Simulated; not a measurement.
# TiO₂: density of states around the gap, and what it means for S

Anatase (TiO₂) (space group I4₁/amd, No. 141); a = 3.784 Å and c = 9.515 Å. Bands from the unnamed code (LDA, 16 × 16 × 16 k-points) were interpolated to a fine mesh. The Boltzmann equation is solved for rigid bands with a constant relaxation time τ. The cell is the measured one.

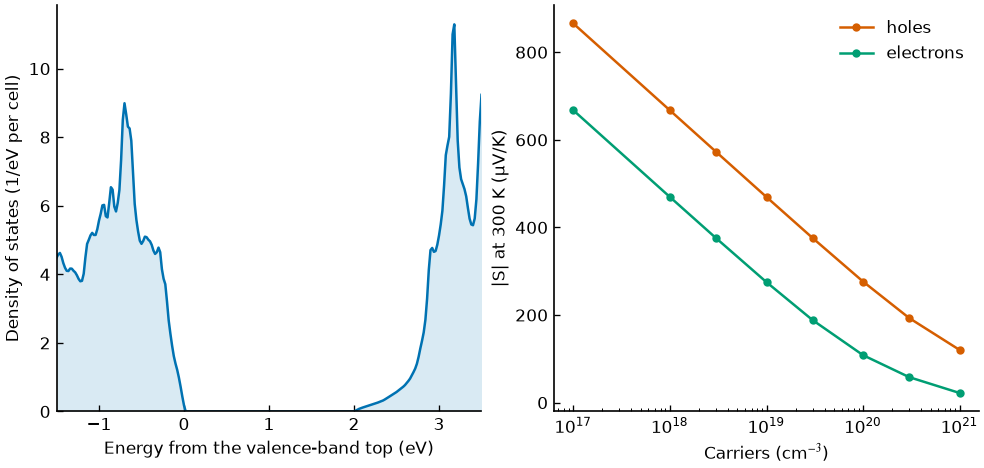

The computed gap is 2.01 eV; gaps from LDA are as a rule too small. Within 0.3 eV of the edges of the gap the cell has 0.71 states below and 0.049 above, both spins counted. Where an edge holds more states, the same number of carriers leaves the Fermi level further out of the band, so |S| is larger for holes: 276 against 108 µV/K for electrons at 10²⁰ cm⁻³.

Wall times in the study that this comes from, which may hold more runs than are used here (unnamed code, LDA, TiO2, 6 atoms, k-mesh 10×10×10, cutoff 420 eV), all on 4 threads of Arm Neoverse V2, shared host:

| run | dense mesh | runs | wall time |
| --- | --- | --- | --- |
| SCF | – | 1 | 3.8 s |
| SCF, dense-mesh levels and bands, from a saved state | 16×16×16 | 1 | 9.7 s |
| SCF and states at listed k-points, from a saved state | – | 2 | 2.6 to 5.6 s each |
